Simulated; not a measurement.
# WS₂: density of states around the gap, and what it means for S

Tungstenite (WS₂) in the hexagonal space group P6₃/mmc; a = 3.180 Å and c = 12.500 Å. Bands from the unnamed code (PBE and spin–orbit coupling, 18 × 18 × 4 k-points) were interpolated to a fine mesh. Transport follows from them with one relaxation time τ for all states and with bands that stay as they are when carriers are added. The cell is the measured one.

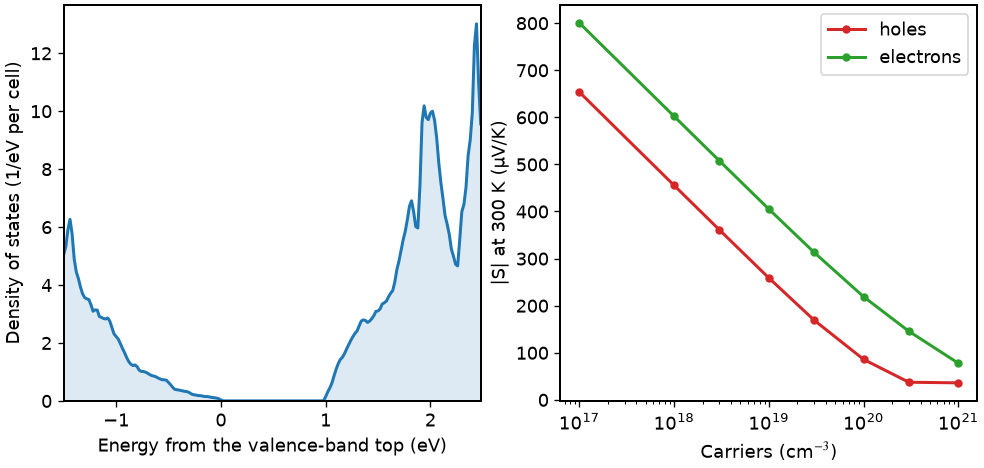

The computed gap is 1.00 eV; gaps from PBE are as a rule too small. Within 0.3 eV of the edges of the gap the cell has 0.046 states below and 0.41 above, both spins counted. Where an edge holds more states, the same number of carriers leaves the Fermi level further out of the band, so |S| is larger for electrons: 219 against 86 µV/K for holes at 10²⁰ cm⁻³.

Wall times in the study that this comes from, which may hold more runs than are used here (unnamed code, PBE, spin-orbit, WS2, 6 atoms, k-mesh 12×12×4, cutoff 420 eV), all on 4 threads of AMD EPYC 9R45 (Zen 5), shared host:

| run | dense mesh | runs | wall time |
| --- | --- | --- | --- |
| SCF | – | 1 | 8.2 s |
| SCF, dense-mesh levels and bands, from a saved state | 18×18×4 | 1 | 37 s |
| SCF and states at listed k-points, from a saved state | – | 3 | 10 to 49 s each |

Each time is that of one step. Some steps read the files of earlier runs, which need not all be listed here.
